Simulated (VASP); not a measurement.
# Which axis? Three views of Mo₂N

Mo₂N (space group I4₁/amd, No. 141); a = 4.195 Å and c = 7.926 Å. The picture shows the structure after relaxing cell and atoms with LDA in VASP.

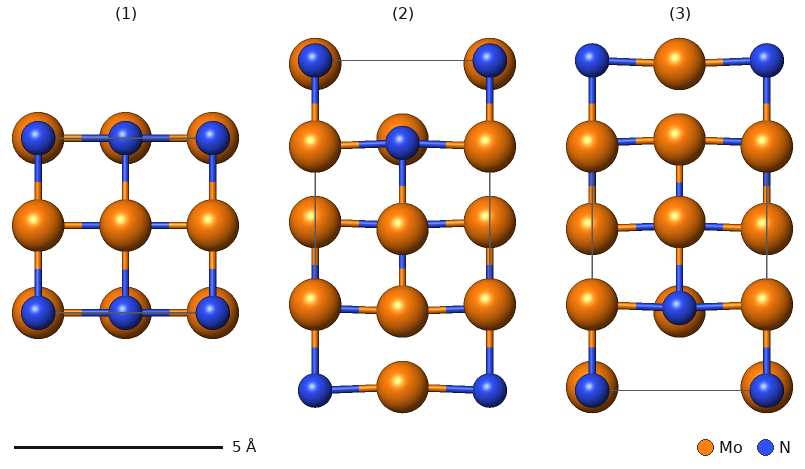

## Questions

1. Which panel looks down c?

## Answers

1. Panel (1). Down c the outline of a tetragonal cell is a square, 4.20 Å on a side. The other two show rectangles of 4.20 by 7.93 Å.

Atoms that lie behind one another merge in such a view: the 31 balls drawn show at 20 places down a, 17 places down b and 9 places down c.

Run time: 4.6 min on 4 MPI ranks of Intel Xeon Platinum 8175M at 2.50GHz (Skylake/Cascade Lake), shared host (VASP, cell relaxation, LDA, Mo2N, 6 atoms, k-mesh 9×9×9, cutoff 520 eV).
